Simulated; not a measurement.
# Which transitions make the dielectric constant of tellurium?

Tellurium (Te), trigonal, space group P3₁21 (No. 152), a = 4.454 Å and c = 5.924 Å. The run used r²SCAN, from independent transitions between the bands, on a mesh of 9 × 9 × 5 k-points, with Gaussian lines of 0.25 eV full width. The field points across the optic axis.

All transitions between bands add to the electrons' share of the dielectric constant, ε∞, each weighted by the inverse of its energy.

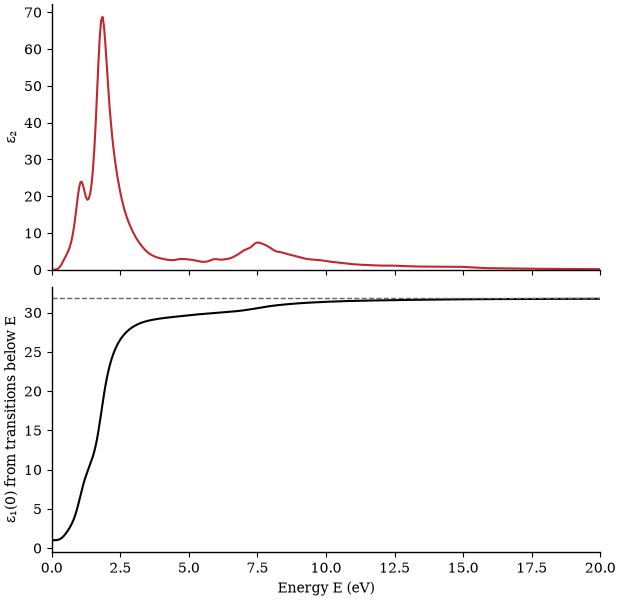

The lower curve adds up the transitions by ε₁(0) = 1 + (2/π) ∫ ε₂(E)/E dE, from zero to the energy on the axis. The dashed line marks where the run's own curve of ε₁ starts, 31.90. Half of what exceeds 1 is reached at 1.8 eV; transitions above 8 eV add 1.05. The integral ends at 31.76, within one per cent of that line. Weighted with E instead of 1/E, the same integral counts electrons: up to 20 eV it comes to 6.4 electrons an atom.

Without local fields ε∞ as a rule comes out larger than with them. r²SCAN as a rule gives too small a gap, while the missing spin–orbit coupling, sizeable for Te, as a rule widens it.

Values given without a source come from calculations.

The run (SCF and optical response, r2SCAN, Te, 3 atoms, k-mesh 6×6×4, cutoff 500 eV, dense mesh 9×9×5) took 5.4 min on 4 threads of Intel Xeon 6975P-C (Granite Rapids), shared host.
